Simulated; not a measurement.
# Geometry relaxation of Hf3H12O12 (charge −1) (part 1 of 3)

System: Hf3H12O12, charge −1, multiplicity 2.
Method: UKS PBE-D4/def2-SVP.

The geometry: PBE-D4/def2-SVP start. Figures and captions count atoms from 1; the log counts them from 0 in places.

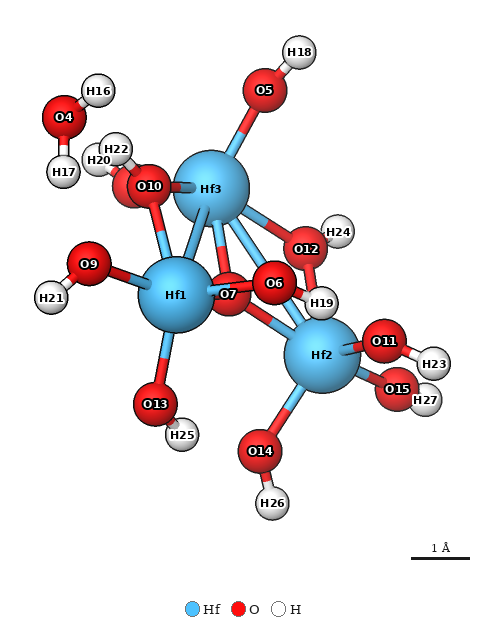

The structure as given in the input (ball-and-stick view, seen at a tilt; atoms are numbered from 1 in the order of the input). Sticks mark near contacts. Bond lengths as drawn: Hf–Hf 3.43 to 3.48 Å, Hf–O 1.94 to 2.20 Å and H–O 0.97 to 1.02 Å.

**Input**
```yaml
crystal:
  periodic: [false, false, false]
  atoms:
    - {symbol: Hf, position_ang: [-0.376749, 0.759374, -1.589382]}
    - {symbol: Hf, position_ang: [2.279801, 0.071040, 1.059690]}
    - {symbol: Hf, position_ang: [-1.096754, -0.678605, 1.435060]}
    - {symbol: O, position_ang: [-3.927326, -0.211009, -2.070574]}
    - {symbol: O, position_ang: [-1.588694, -2.561843, 1.495550]}
    - {symbol: O, position_ang: [0.686563, -0.660302, -2.422517]}
    - {symbol: O, position_ang: [0.349210, 0.335852, 0.358989]}
    - {symbol: O, position_ang: [-2.049068, 0.359762, 2.775184]}
    - {symbol: O, position_ang: [-1.894607, 1.263853, -2.879418]}
    - {symbol: O, position_ang: [-1.972861, -0.163110, -0.383756]}
    - {symbol: O, position_ang: [2.838737, -1.020465, -0.512313]}
    - {symbol: O, position_ang: [0.844070, -0.937533, 2.387777]}
    - {symbol: O, position_ang: [0.668047, 2.413533, -1.490837]}
    - {symbol: O, position_ang: [2.628054, 1.993691, 0.621384]}
    - {symbol: O, position_ang: [3.681992, -0.238237, 2.400086]}
    - {symbol: H, position_ang: [-3.839389, -1.017645, -2.611861]}
    - {symbol: H, position_ang: [-3.305383, 0.439816, -2.531241]}
    - {symbol: H, position_ang: [-1.620874, -3.485634, 1.217349]}
    - {symbol: H, position_ang: [1.540636, -0.913065, -1.995420]}
    - {symbol: H, position_ang: [-2.791819, 0.517147, 3.372517]}
    - {symbol: H, position_ang: [-1.987365, 2.093927, -3.376118]}
    - {symbol: H, position_ang: [-2.855834, -0.291293, -0.883501]}
    - {symbol: H, position_ang: [3.720383, -1.350627, -0.751129]}
    - {symbol: H, position_ang: [1.073507, -1.450020, 3.181136]}
    - {symbol: H, position_ang: [1.392813, 2.553555, -0.836008]}
    - {symbol: H, position_ang: [3.413259, 2.530667, 0.816148]}
    - {symbol: H, position_ang: [4.189643, -0.352828, 3.213195]}
basis:
  gaussian: {orbitals: def2-SVP}
total_charge: -1
magnetization: {spin_polarized: true, initial_magnetization: 1}
hamiltonian: {xc: pbe, dispersion: d4}
scf: {lower_state_search: "off"}
output: {orbitals: {seedname: orbitals}}
relax: {f_tol: 0.03, max_steps: 70}
```

Run on 2 CPU threads and a GPU, shared host.

Launched with:
```bash
dft run in.yaml --threads 2 --pin off --events-out ev --progress --plain --max-ram 22528MiB --backend cuda --devices 0, --max-vram 18GiB
```

**Output**
```
Functional definition: PBE
  name "PBE"
  cite "Perdew, Burke & Ernzerhof, Phys. Rev. Lett. 77, 3865 (1996) doi:10.1103/PhysRevLett.77.3865"
  parent pbe
  parameter kappa = 0.804
  parameter beta = 0.06672455060314922
  exchange = pbe_x(kappa = kappa, mu = beta*pi^2/3)
  correlation = pbe_c(beta = beta)
these checks for a lower state are left out or cut short: stability, starts, cluster_reference, orbital_swaps, neighbouring_geometries, increment
3354 factors; their error is unknown
mean field evaluation 1: about -28611.2390 eV, gradient 1.2e2 eV
mean field evaluation 2: about -28161.2713 eV, gradient 3.2e2 eV
mean field evaluation 4: about -28657.1392 eV, gradient 3.1e1 eV
mean field evaluation 8: about -28660.9746 eV, gradient 2.1e0 eV
mean field evaluation 16: about -28660.8130 eV, gradient 8.3e-2 eV
mean field evaluation 32: about -28660.8130 eV, gradient 7.0e-6 eV
mean field -28660.81300871 eV, -1053.2654510732 hartree, gradient 7.0e-6 eV, S^2 0.750314; 0 other end points of the search recorded, 0 dependent functions left out
the calculation of the forces begins
reference -28660.81311911 eV, -1053.2654551303 hartree; 73, 72 occupied and 251, 252 virtual orbitals, 3354 factors
relax step   1: F+E_penalty+E_count = -28661.57448693 eV  Δ(F+E_penalty+E_count) = +0.000e0 eV  max|allowed force component| = 6.324e-1 eV/Å  Δτ_max = 0.0000 Å  (28 SCF iters, accepted)
these checks for a lower state are left out or cut short: stability, starts, cluster_reference, orbital_swaps, neighbouring_geometries, increment
3354 factors; their error is unknown
mean field -28660.89148705 eV, -1053.2683350990 hartree, gradient 1.2e-6 eV, S^2 0.750341; 0 other end points of the search recorded, 0 dependent functions left out
[... from here on the field's lines of each further geometry are left out, up to the last ...]
relax step   2: F+E_penalty+E_count = -28661.64963107 eV  Δ(F+E_penalty+E_count) = -7.514e-2 eV  max|allowed force component| = 3.044e-1 eV/Å  Δτ_max = 0.0887 Å  (35 SCF iters, accepted)
relax step   3: F+E_penalty+E_count = -28661.69553933 eV  Δ(F+E_penalty+E_count) = -4.591e-2 eV  max|allowed force component| = 5.663e-1 eV/Å  Δτ_max = 0.1155 Å  (32 SCF iters, accepted)
relax step   4: F+E_penalty+E_count = -28661.73063528 eV  Δ(F+E_penalty+E_count) = -3.510e-2 eV  max|allowed force component| = 6.394e-1 eV/Å  Δτ_max = 0.2000 Å  (33 SCF iters, accepted)
relax step   5: F+E_penalty+E_count = -28661.76069408 eV  Δ(F+E_penalty+E_count) = -3.006e-2 eV  max|allowed force component| = 3.421e-1 eV/Å  Δτ_max = 0.0614 Å  (27 SCF iters, accepted)
relax step   6: F+E_penalty+E_count = -28661.76916943 eV  Δ(F+E_penalty+E_count) = -8.475e-3 eV  max|allowed force component| = 1.943e-1 eV/Å  Δτ_max = 0.2000 Å  (29 SCF iters, accepted)
relax step   7: F+E_penalty+E_count = -28661.76330378 eV  Δ(F+E_penalty+E_count) = +5.866e-3 eV  max|allowed force component| = 2.149e-1 eV/Å  Δτ_max = 0.2000 Å  (28 SCF iters, rejected (line search))
relax step   8: F+E_penalty+E_count = -28661.77298752 eV  Δ(F+E_penalty+E_count) = -3.818e-3 eV  max|allowed force component| = 2.355e-1 eV/Å  Δτ_max = 0.1000 Å  (27 SCF iters, accepted)
relax step   9: F+E_penalty+E_count = -28661.78192714 eV  Δ(F+E_penalty+E_count) = -8.940e-3 eV  max|allowed force component| = 2.958e-1 eV/Å  Δτ_max = 0.0794 Å  (26 SCF iters, accepted)
relax step  10: F+E_penalty+E_count = -28661.78486190 eV  Δ(F+E_penalty+E_count) = -2.935e-3 eV  max|allowed force component| = 2.203e-1 eV/Å  Δτ_max = 0.0380 Å  (24 SCF iters, accepted)
relax step  11: F+E_penalty+E_count = -28661.78852650 eV  Δ(F+E_penalty+E_count) = -3.665e-3 eV  max|allowed force component| = 1.175e-1 eV/Å  Δτ_max = 0.0288 Å  (26 SCF iters, accepted)
relax step  12: F+E_penalty+E_count = -28661.79902945 eV  Δ(F+E_penalty+E_count) = -1.050e-2 eV  max|allowed force component| = 3.921e-1 eV/Å  Δτ_max = 0.2000 Å  (32 SCF iters, accepted)
relax step  13: F+E_penalty+E_count = -28661.79163199 eV  Δ(F+E_penalty+E_count) = +7.397e-3 eV  max|allowed force component| = 1.142e0 eV/Å  Δτ_max = 0.1605 Å  (29 SCF iters, rejected (line search))
relax step  14: F+E_penalty+E_count = -28661.81412476 eV  Δ(F+E_penalty+E_count) = -1.510e-2 eV  max|allowed force component| = 3.890e-1 eV/Å  Δτ_max = 0.0803 Å  (31 SCF iters, accepted)
relax step  15: F+E_penalty+E_count = -28661.83531399 eV  Δ(F+E_penalty+E_count) = -2.119e-2 eV  max|allowed force component| = 4.574e-1 eV/Å  Δτ_max = 0.0990 Å  (31 SCF iters, accepted)
relax step  16: F+E_penalty+E_count = -28661.83022339 eV  Δ(F+E_penalty+E_count) = +5.091e-3 eV  max|allowed force component| = 1.333e0 eV/Å  Δτ_max = 0.1450 Å  (28 SCF iters, rejected (line search))
relax step  17: F+E_penalty+E_count = -28661.85412642 eV  Δ(F+E_penalty+E_count) = -1.881e-2 eV  max|allowed force component| = 3.072e-1 eV/Å  Δτ_max = 0.0725 Å  (25 SCF iters, accepted)
relax step  18: F+E_penalty+E_count = -28661.86743702 eV  Δ(F+E_penalty+E_count) = -1.331e-2 eV  max|allowed force component| = 3.097e-1 eV/Å  Δτ_max = 0.0731 Å  (26 SCF iters, accepted)
relax step  19: F+E_penalty+E_count = -28661.87981926 eV  Δ(F+E_penalty+E_count) = -1.238e-2 eV  max|allowed force component| = 1.878e-1 eV/Å  Δτ_max = 0.1125 Å  (22 SCF iters, accepted)
relax step  20: F+E_penalty+E_count = -28661.88690605 eV  Δ(F+E_penalty+E_count) = -7.087e-3 eV  max|allowed force component| = 8.189e-1 eV/Å  Δτ_max = 0.1641 Å  (26 SCF iters, accepted)
relax step  21: F+E_penalty+E_count = -28661.89767802 eV  Δ(F+E_penalty+E_count) = -1.077e-2 eV  max|allowed force component| = 7.542e-1 eV/Å  Δτ_max = 0.1906 Å  (22 SCF iters, accepted)
relax step  22: F+E_penalty+E_count = -28661.90247812 eV  Δ(F+E_penalty+E_count) = -4.800e-3 eV  max|allowed force component| = 2.311e-1 eV/Å  Δτ_max = 0.2000 Å  (27 SCF iters, accepted)
relax step  23: F+E_penalty+E_count = -28661.70218442 eV  Δ(F+E_penalty+E_count) = +2.003e-1 eV  max|allowed force component| = 1.242e0 eV/Å  Δτ_max = 0.2000 Å  (28 SCF iters, rejected (line search))
relax step  24: F+E_penalty+E_count = -28661.91449537 eV  Δ(F+E_penalty+E_count) = -1.202e-2 eV  max|allowed force component| = 1.206e-1 eV/Å  Δτ_max = 0.1000 Å  (25 SCF iters, accepted)
relax step  25: F+E_penalty+E_count = -28661.91768174 eV  Δ(F+E_penalty+E_count) = -3.186e-3 eV  max|allowed force component| = 4.654e-2 eV/Å  Δτ_max = 0.0491 Å  (22 SCF iters, accepted)
relax step  26: F+E_penalty+E_count = -28661.91900199 eV  Δ(F+E_penalty+E_count) = -1.320e-3 eV  max|allowed force component| = 5.701e-2 eV/Å  Δτ_max = 0.0451 Å  (22 SCF iters, accepted)
relax step  27: F+E_penalty+E_count = -28661.92009374 eV  Δ(F+E_penalty+E_count) = -1.092e-3 eV  max|allowed force component| = 1.733e-1 eV/Å  Δτ_max = 0.0881 Å  (22 SCF iters, accepted)
relax step  28: F+E_penalty+E_count = -28661.92102460 eV  Δ(F+E_penalty+E_count) = -9.309e-4 eV  max|allowed force component| = 9.919e-2 eV/Å  Δτ_max = 0.0186 Å  (23 SCF iters, accepted)
relax step  29: F+E_penalty+E_count = -28661.92178990 eV  Δ(F+E_penalty+E_count) = -7.653e-4 eV  max|allowed force component| = 2.001e-2 eV/Å  Δτ_max = 0.0321 Å  (23 SCF iters, accepted)
relax step  30: F+E_penalty+E_count = -28661.92223846 eV  Δ(F+E_penalty+E_count) = -4.486e-4 eV  max|allowed force component| = 2.874e-2 eV/Å  Δτ_max = 0.0461 Å  (23 SCF iters, accepted)
relax step  31: F+E_penalty+E_count = -28661.92245709 eV  Δ(F+E_penalty+E_count) = -2.186e-4 eV  max|allowed force component| = 8.298e-2 eV/Å  Δτ_max = 0.0605 Å  (22 SCF iters, accepted)
the calculation of the forces begins
reference -28661.16765717 eV, -1053.2784841638 hartree; 73, 72 occupied and 251, 252 virtual orbitals, 3354 factors
relax step  32: F+E_penalty+E_count = -28661.92264611 eV  Δ(F+E_penalty+E_count) = -1.890e-4 eV  max|allowed force component| = 4.729e-2 eV/Å  Δτ_max = 0.0113 Å  (24 SCF iters, accepted)
these checks for a lower state are left out or cut short: stability, starts, cluster_reference, orbital_swaps, neighbouring_geometries, increment
3354 factors; their error is unknown
mean field -28661.16782550 eV, -1053.2784903497 hartree, gradient 3.1e-6 eV, S^2 0.750762; 0 other end points of the search recorded, 0 dependent functions left out
the calculation of the forces begins
reference -28661.16793629 eV, -1053.2784944213 hartree; 73, 72 occupied and 251, 252 virtual orbitals, 3354 factors
relax step  33: F+E_penalty+E_count = -28661.92282880 eV  Δ(F+E_penalty+E_count) = -1.827e-4 eV  max|allowed force component| = 1.392e-2 eV/Å  Δτ_max = 0.0118 Å  (22 SCF iters, accepted)
```

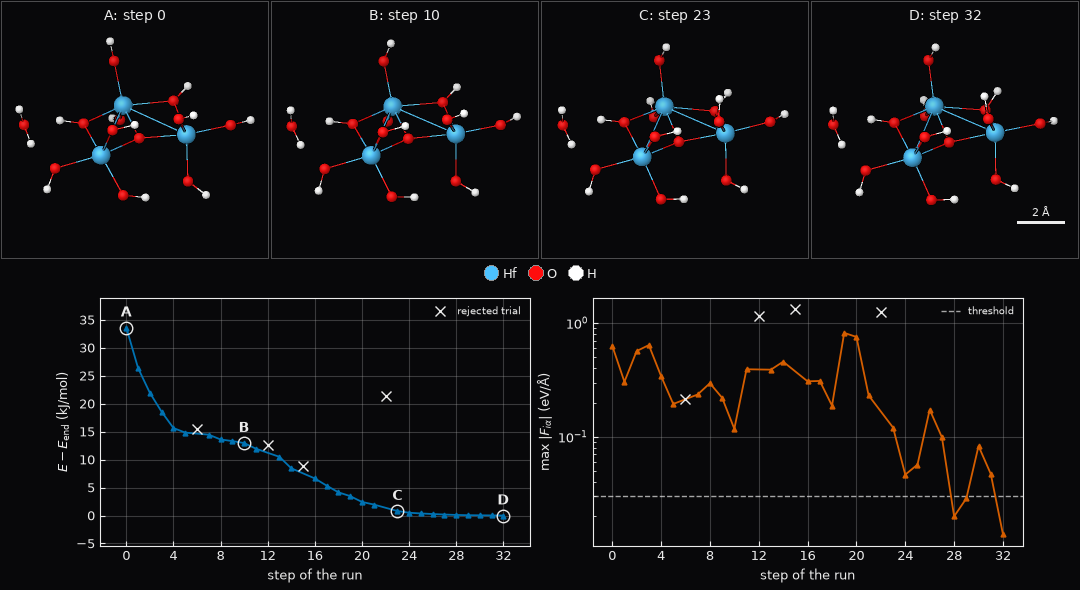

Frames of the relaxation (ball-and-stick view, seen at a tilt) above the curves, on which the letters mark them (the first geometry is step 0 here and step 1 in the log).

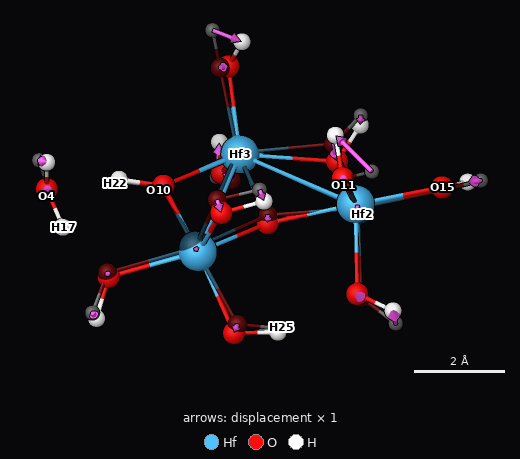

Start (faint) and end (solid) with the displacements as pink arrows, at true length (ball-and-stick view, seen at a tilt). The two geometries are laid on each other by the best rigid fit. Over 32 geometry steps the energy falls by 33.6 kJ/mol. Largest force component: 0.63 eV/Å at the start, 0.014 eV/Å at the end. The line search rejected the trial steps at points 6, 12, 15, 22 (counted from 0) and went back. The atom that moves furthest after the best rigid fit is H23 (1.29 Å). Largest moves by element: H 1.29 Å, O 0.53 Å, Hf 0.13 Å. Among the contacts that change: Hf2–Hf3 3.479 → 3.360 Å, Hf1–O7 2.122 → 2.073 Å, Hf3–O8 1.944 → 1.990 Å, Hf3–O5 1.947 → 1.992 Å. Among the angles that change: Hf3–O5–H18 157.7° → 119.6°, Hf3–O8–H20 152.8° → 123.1°, Hf2–O15–H27 165.6° → 137.5°. (Atoms are counted from 1 in the order of the input.)

```
Total energy: -28661.92293960 eV, -1053.3062402811 hartree
Atom 0 at    -0.327825     0.872129    -1.549672 Å, force    -0.003736     0.001223    -0.001797 eV/Å
Atom 1 at     2.239322    -0.015495     1.020051 Å, force    -0.002813     0.005531     0.002499 eV/Å
Atom 2 at    -1.033999    -0.648540     1.440943 Å, force    -0.003108    -0.001563     0.006050 eV/Å
Atom 3 at    -3.872029    -0.269310    -2.220644 Å, force    -0.000470    -0.000545    -0.000273 eV/Å
Atom 4 at    -1.529350    -2.550296     1.769437 Å, force     0.001549    -0.000659    -0.000472 eV/Å
Atom 5 at     0.845112    -0.387609    -2.492905 Å, force     0.000411    -0.000128    -0.000904 eV/Å
Atom 6 at     0.324875     0.533773     0.388125 Å, force    -0.002380    -0.003248     0.004983 eV/Å
Atom 7 at    -2.275559     0.211925     2.735923 Å, force     0.000251     0.002570     0.000772 eV/Å
Atom 8 at    -1.905884     1.373040    -2.808415 Å, force     0.002204     0.001766    -0.000313 eV/Å
Atom 9 at    -1.902084    -0.220147    -0.432790 Å, force     0.002765     0.000486     0.000309 eV/Å
Atom 10 at     2.879257    -1.044283    -0.607149 Å, force     0.002996     0.000653    -0.000221 eV/Å
Atom 11 at     0.789215    -0.466609     2.633819 Å, force    -0.003330     0.000377    -0.003485 eV/Å
Atom 12 at     0.574669     2.630813    -1.490756 Å, force    -0.001765     0.000503    -0.003477 eV/Å
Atom 13 at     2.697417     1.848322     0.329046 Å, force     0.000125    -0.002439     0.000245 eV/Å
Atom 14 at     3.673244    -0.303364     2.382375 Å, force     0.013922    -0.005960    -0.007978 eV/Å
Atom 15 at    -3.565336    -1.037579    -2.738144 Å, force    -0.000069     0.000368     0.000593 eV/Å
Atom 16 at    -3.250746     0.461264    -2.551123 Å, force     0.000205    -0.000236     0.000118 eV/Å
Atom 17 at    -0.964571    -3.262150     1.416747 Å, force    -0.000715    -0.000455     0.000118 eV/Å
Atom 18 at     1.674073    -0.663037    -2.015414 Å, force     0.000249     0.000171     0.000959 eV/Å
Atom 19 at    -2.757251    -0.284858     3.422167 Å, force    -0.000768    -0.000735    -0.001127 eV/Å
Atom 20 at    -1.994055     2.265976    -3.181438 Å, force    -0.001525    -0.000406    -0.000138 eV/Å
Atom 21 at    -2.778776    -0.357093    -0.903936 Å, force     0.002270     0.000241    -0.000035 eV/Å
Atom 22 at     2.635923    -1.990066    -0.522496 Å, force     0.000310    -0.002462    -0.001370 eV/Å
Atom 23 at     1.052630    -1.218121     3.201559 Å, force    -0.000141     0.000786    -0.001681 eV/Å
Atom 24 at     1.366534     2.637696    -0.893677 Å, force     0.002153     0.000598     0.000680 eV/Å
Atom 25 at     3.634917     2.111512     0.325156 Å, force    -0.000469     0.001178    -0.000668 eV/Å
Atom 26 at     3.770268    -0.227891     3.343202 Å, force    -0.008122     0.002385     0.006613 eV/Å
Dipole moment:    -0.029920    -0.014645     0.317133 e Å
Checks for a lower state left out: stability, starts, cluster_reference, orbital_swaps, neighbouring_geometries, increment
```

Run time: the PBE-D4/def2-SVP relaxation behind this (27 atoms in its input) needed 3.1 min on one NVIDIA H100 GPU, with 2 threads of AMD EPYC 7R13. The machine and GPU were shared, so the time is rough. The program was a development build.
